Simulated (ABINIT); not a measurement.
Run report: VH₂, hubbard response calculation (part 1 of 3)

The run: hubbard response calculation of VH₂ (Fm-3m, 3 atoms in the cell). Method and program: Kohn-Sham DFT of a periodic cell, PBEsol, DFT+U, JTH PAW PBE v2.0, spin-polarised (ABINIT 10.8.3).

The structure derives from an entry of the Crystallography Open Database.

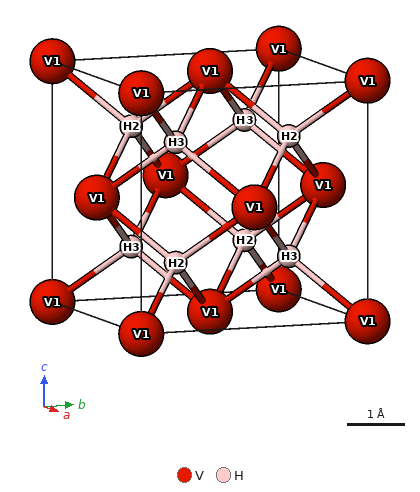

The input geometry (ball-and-stick view of the cell 4 times as large as that of the calculation, set on its symmetry axes, seen slightly off an axis; atoms are numbered from 1 in the order of the input). An atom can appear more than once, as a periodic image. Near neighbours in the periodic cell (some may lie outside the picture): V has 8 H at 1.85 Å; H has 4 V at 1.85 Å.

Input file
```
ndtset 2

pp_dirpath "./"
pseudos "V.GGA_PBE-JTH.xml, H.GGA_PBE-JTH.xml"

acell 5.7070731699 5.7070731699 5.7070731699
rprim
     0.0000000000     0.7071067812     0.7071067812
     0.7071067812     0.0000000000     0.7071067812
     0.7071067812     0.7071067812     0.0000000000
ntypat 2
znucl 23 1
natom 3
typat 1 2 2
xred
            0.0            0.0            0.0
            3/4            3/4            3/4
            1/4            1/4            1/4

ecut 25.0
pawecutdg 47.0
pawxcdev 0

kptopt 2
ngkpt 6 6 6
nshiftk 1
shiftk 0.0 0.0 0.0

ixc -116133

nband 12
occopt 3
tsmear 0.00183747

nsppol 2
spinat
     0.0000000000     0.0000000000     2.0000000000
     0.0000000000     0.0000000000     0.0000000000
     0.0000000000     0.0000000000     0.0000000000
nsym 1

usepawu 1
lpawu 2 -1
upawu 2.0 0.0 eV
jpawu 0.0 0.0 eV
dmatpuopt 3

nstep 120
tolvrs 1.0e-9

prteig 0
prtebands 0
prtden 0
prtwf 0

irdwfk 1
macro_uj 1
pawujat 1
pawujv1 -0.1 eV
pawujv2 0.1 eV
```

File gs.abi
```
pp_dirpath "./"
pseudos "V.GGA_PBE-JTH.xml, H.GGA_PBE-JTH.xml"

acell 5.7070731699 5.7070731699 5.7070731699
rprim
     0.0000000000     0.7071067812     0.7071067812
     0.7071067812     0.0000000000     0.7071067812
     0.7071067812     0.7071067812     0.0000000000
ntypat 2
znucl 23 1
natom 3
typat 1 2 2
xred
            0.0            0.0            0.0
            3/4            3/4            3/4
            1/4            1/4            1/4

ecut 25.0
pawecutdg 47.0
pawxcdev 0

kptopt 2
ngkpt 6 6 6
nshiftk 1
shiftk 0.0 0.0 0.0

ixc -116133

nband 12
occopt 3
tsmear 0.00183747

nsppol 2
spinat
     0.0000000000     0.0000000000     2.0000000000
     0.0000000000     0.0000000000     0.0000000000
     0.0000000000     0.0000000000     0.0000000000
nsym 1

usepawu 1
lpawu 2 -1
upawu 2.0 0.0 eV
jpawu 0.0 0.0 eV
dmatpuopt 3

nstep 120
tolvrs 1.0e-9

prteig 0
prtebands 0
prtden 0
```

Hardware: 1 thread of Arm Neoverse V1, 112 GiB of memory available, shared host.

Command:
```bash
abinit gs.abi > log 2>&1
ln -s gso_WFK runi_DS1_WFK
ln -s gso_WFK runi_DS2_WFK
abinit run.abi > log 2>&1
lruj runo_DS1_LRUJ.nc runo_DS2_LRUJ.nc > lruj.log 2>&1
```

What the program printed
```
.Version 10.8.3 of ABINIT
 DATASET    1 : space group P1 (#  1); Bravais aP (primitive triclinic)
================================================================================
 Values of the parameters that define the memory need for DATASET  1.
     intxc =       0    ionmov =       0      iscf =      17    lmnmax =      18
     lnmax =       6     mgfft =      27  mpssoang =       3    mqgrid =    3001
     natom =       3  nloc_mem =       2    nspden =       2   nspinor =       1
    nsppol =       2      nsym =       1    n1xccc =       1    ntypat =       2
    occopt =       3   xclevel =       2
       mpw =         797          nfft =       19683          nkpt =         112
 PAW method is used; the additional fine FFT grid is defined by:
   mgfftf=        36    nfftf =     46656
================================================================================
================================================================================

 DATASET    2 : space group P1 (#  1); Bravais aP (primitive triclinic)
================================================================================
 Values of the parameters that define the memory need for DATASET  2.
     intxc =       0    ionmov =       0      iscf =      17    lmnmax =      18
     lnmax =       6     mgfft =      27  mpssoang =       3    mqgrid =    3001
     natom =       3  nloc_mem =       2    nspden =       2   nspinor =       1
    nsppol =       2      nsym =       1    n1xccc =       1    ntypat =       2
    occopt =       3   xclevel =       2
       mpw =         797          nfft =       19683          nkpt =         112
 PAW method is used; the additional fine FFT grid is defined by:
   mgfftf=        36    nfftf =     46656
================================================================================
================================================================================

--------------------------------------------------------------------------------
------------- Echo of variables that govern the present computation ------------
--------------------------------------------------------------------------------
 -outvars: echo values of preprocessed input variables --------
            acell      5.7070731699E+00  5.7070731699E+00  5.7070731699E+00 Bohr
              amu      5.09415000E+01  1.00794000E+00
         atvshift1      -0.00367   -0.00367   -0.00367   -0.00367   -0.00367
                        -0.00367   -0.00367   -0.00367   -0.00367   -0.00367
                         0.00000    0.00000    0.00000    0.00000    0.00000
                         0.00000    0.00000    0.00000    0.00000    0.00000
                         0.00000    0.00000    0.00000    0.00000    0.00000
                         0.00000    0.00000    0.00000    0.00000    0.00000
         atvshift2       0.00367    0.00367    0.00367    0.00367    0.00367
                         0.00367    0.00367    0.00367    0.00367    0.00367
                         0.00000    0.00000    0.00000    0.00000    0.00000
                         0.00000    0.00000    0.00000    0.00000    0.00000
                         0.00000    0.00000    0.00000    0.00000    0.00000
                         0.00000    0.00000    0.00000    0.00000    0.00000
           diemix      4.50000000E-01
        dmatpuopt           3
             ecut      2.50000000E+01 Hartree
           irdwfk           1
                       outvar_i_n : Printing only first  50 k-points.
              ixc     -116133
           jdtset        1    2
                       outvar_i_n : Printing only first  50 k-points.
           kptopt           2
         kptrlatt        6    0    0      0    6    0      0    0    6
          kptrlen      3.42424390E+01
            lpawu           2      -1
         macro_uj        1
            natom           3
            nband          12
        natvshift        5
           ndtset           2
            ngfft          27      27      27
          ngfftdg          36      36      36
             nkpt         112
           nspden           2
           nsppol           2
            nstep         120
             nsym           1
           ntypat           2
                       prtocc : prtvol=0, do not print more k-points.
                       1.000000  1.000000  1.000000  1.000000  1.000000  1.000000
                       1.000000  1.000000  0.000000  0.000000  0.000000  0.000000
                       1.000000  1.000000  1.000000  1.000000  1.000000  1.000000
                       1.000000  1.000000  0.000000  0.000000  0.000000  0.000000
                       1.000000  1.000000  1.000000  1.000000  1.000000  1.000000
                       1.000000  1.000000  0.000000  0.000000  0.000000  0.000000
                       1.000000  1.000000  1.000000  1.000000  1.000000  1.000000
                       1.000000  1.000000  0.000000  0.000000  0.000000  0.000000
                       1.000000  1.000000  1.000000  1.000000  1.000000  1.000000
                       1.000000  1.000000  0.000000  0.000000  0.000000  0.000000
                       1.000000  1.000000  1.000000  1.000000  1.000000  1.000000
                       1.000000  1.000000  0.000000  0.000000  0.000000  0.000000
                       1.000000  1.000000  1.000000  1.000000  1.000000  1.000000
                       1.000000  1.000000  0.000000  0.000000  0.000000  0.000000
                       1.000000  1.000000  1.000000  1.000000  1.000000  1.000000
                       1.000000  1.000000  0.000000  0.000000  0.000000  0.000000
                       1.000000  1.000000  1.000000  1.000000  1.000000  1.000000
                       1.000000  1.000000  0.000000  0.000000  0.000000  0.000000
                       1.000000  1.000000  1.000000  1.000000  1.000000  1.000000
                       1.000000  1.000000  0.000000  0.000000  0.000000  0.000000
                       1.000000  1.000000  1.000000  1.000000  1.000000  1.000000
                       1.000000  1.000000  0.000000  0.000000  0.000000  0.000000
                       1.000000  1.000000  1.000000  1.000000  1.000000  1.000000
                       1.000000  1.000000  0.000000  0.000000  0.000000  0.000000
                       1.000000  1.000000  1.000000  1.000000  1.000000  1.000000
                       1.000000  1.000000  0.000000  0.000000  0.000000  0.000000
                       1.000000  1.000000  1.000000  1.000000  1.000000  1.000000
                       1.000000  1.000000  0.000000  0.000000  0.000000  0.000000
                       1.000000  1.000000  1.000000  1.000000  1.000000  1.000000
                       1.000000  1.000000  0.000000  0.000000  0.000000  0.000000
                       1.000000  1.000000  1.000000  1.000000  1.000000  1.000000
                       1.000000  1.000000  0.000000  0.000000  0.000000  0.000000
                       1.000000  1.000000  1.000000  1.000000  1.000000  1.000000
                       1.000000  1.000000  0.000000  0.000000  0.000000  0.000000
                       1.000000  1.000000  1.000000  1.000000  1.000000  1.000000
                       1.000000  1.000000  0.000000  0.000000  0.000000  0.000000
                       1.000000  1.000000  1.000000  1.000000  1.000000  1.000000
                       1.000000  1.000000  0.000000  0.000000  0.000000  0.000000
                       1.000000  1.000000  1.000000  1.000000  1.000000  1.000000
                       1.000000  1.000000  0.000000  0.000000  0.000000  0.000000
                       1.000000  1.000000  1.000000  1.000000  1.000000  1.000000
                       1.000000  1.000000  0.000000  0.000000  0.000000  0.000000
                       1.000000  1.000000  1.000000  1.000000  1.000000  1.000000
                       1.000000  1.000000  0.000000  0.000000  0.000000  0.000000
                       1.000000  1.000000  1.000000  1.000000  1.000000  1.000000
                       1.000000  1.000000  0.000000  0.000000  0.000000  0.000000
                       1.000000  1.000000  1.000000  1.000000  1.000000  1.000000
                       1.000000  1.000000  0.000000  0.000000  0.000000  0.000000
                       1.000000  1.000000  1.000000  1.000000  1.000000  1.000000
                       1.000000  1.000000  0.000000  0.000000  0.000000  0.000000
                       1.000000  1.000000  1.000000  1.000000  1.000000  1.000000
                       1.000000  1.000000  0.000000  0.000000  0.000000  0.000000
                       1.000000  1.000000  1.000000  1.000000  1.000000  1.000000
                       1.000000  1.000000  0.000000  0.000000  0.000000  0.000000
                       1.000000  1.000000  1.000000  1.000000  1.000000  1.000000
                       1.000000  1.000000  0.000000  0.000000  0.000000  0.000000
                       1.000000  1.000000  1.000000  1.000000  1.000000  1.000000
                       1.000000  1.000000  0.000000  0.000000  0.000000  0.000000
                       1.000000  1.000000  1.000000  1.000000  1.000000  1.000000
                       1.000000  1.000000  0.000000  0.000000  0.000000  0.000000
                       1.000000  1.000000  1.000000  1.000000  1.000000  1.000000
                       1.000000  1.000000  0.000000  0.000000  0.000000  0.000000
                       1.000000  1.000000  1.000000  1.000000  1.000000  1.000000
                       1.000000  1.000000  0.000000  0.000000  0.000000  0.000000
                       1.000000  1.000000  1.000000  1.000000  1.000000  1.000000
                       1.000000  1.000000  0.000000  0.000000  0.000000  0.000000
                       1.000000  1.000000  1.000000  1.000000  1.000000  1.000000
                       1.000000  1.000000  0.000000  0.000000  0.000000  0.000000
                       1.000000  1.000000  1.000000  1.000000  1.000000  1.000000
                       1.000000  1.000000  0.000000  0.000000  0.000000  0.000000
                       1.000000  1.000000  1.000000  1.000000  1.000000  1.000000
                       1.000000  1.000000  0.000000  0.000000  0.000000  0.000000
                       1.000000  1.000000  1.000000  1.000000  1.000000  1.000000
                       1.000000  1.000000  0.000000  0.000000  0.000000  0.000000
                       1.000000  1.000000  1.000000  1.000000  1.000000  1.000000
                       1.000000  1.000000  0.000000  0.000000  0.000000  0.000000
                       1.000000  1.000000  1.000000  1.000000  1.000000  1.000000
                       1.000000  1.000000  0.000000  0.000000  0.000000  0.000000
                       1.000000  1.000000  1.000000  1.000000  1.000000  1.000000
                       1.000000  1.000000  0.000000  0.000000  0.000000  0.000000
                       1.000000  1.000000  1.000000  1.000000  1.000000  1.000000
                       1.000000  1.000000  0.000000  0.000000  0.000000  0.000000
                       1.000000  1.000000  1.000000  1.000000  1.000000  1.000000
                       1.000000  1.000000  0.000000  0.000000  0.000000  0.000000
                       1.000000  1.000000  1.000000  1.000000  1.000000  1.000000
                       1.000000  1.000000  0.000000  0.000000  0.000000  0.000000
                       1.000000  1.000000  1.000000  1.000000  1.000000  1.000000
                       1.000000  1.000000  0.000000  0.000000  0.000000  0.000000
                       1.000000  1.000000  1.000000  1.000000  1.000000  1.000000
                       1.000000  1.000000  0.000000  0.000000  0.000000  0.000000
                       1.000000  1.000000  1.000000  1.000000  1.000000  1.000000
                       1.000000  1.000000  0.000000  0.000000  0.000000  0.000000
                       1.000000  1.000000  1.000000  1.000000  1.000000  1.000000
                       1.000000  1.000000  0.000000  0.000000  0.000000  0.000000
                       1.000000  1.000000  1.000000  1.000000  1.000000  1.000000
                       1.000000  1.000000  0.000000  0.000000  0.000000  0.000000
                       1.000000  1.000000  1.000000  1.000000  1.000000  1.000000
                       1.000000  1.000000  0.000000  0.000000  0.000000  0.000000
                       1.000000  1.000000  1.000000  1.000000  1.000000  1.000000
                       1.000000  1.000000  0.000000  0.000000  0.000000  0.000000
                       prtocc : prtvol=0, do not print more k-points.
           occopt           3
        pawecutdg      4.70000000E+01 Hartree
           pawujv1    -3.6749322176E-03 Hartree
           pawujv2     3.6749322176E-03 Hartree
         pawxcdev           0
           prtden           0
        prtebands           0
           prteig           0
            prtwf           0
            rprim      0.0000000000E+00  7.0710678120E-01  7.0710678120E-01
                       7.0710678120E-01  0.0000000000E+00  7.0710678120E-01
                       7.0710678120E-01  7.0710678120E-01  0.0000000000E+00
          spgroup           1
           spinat      0.0000000000E+00  0.0000000000E+00  2.0000000000E+00
                       0.0000000000E+00  0.0000000000E+00  0.0000000000E+00
```

Time and hardware: the ABINIT run behind this (3 atoms in its input) took 4 min of wall time on one thread of Arm Neoverse V1. The machine was shared with other jobs.
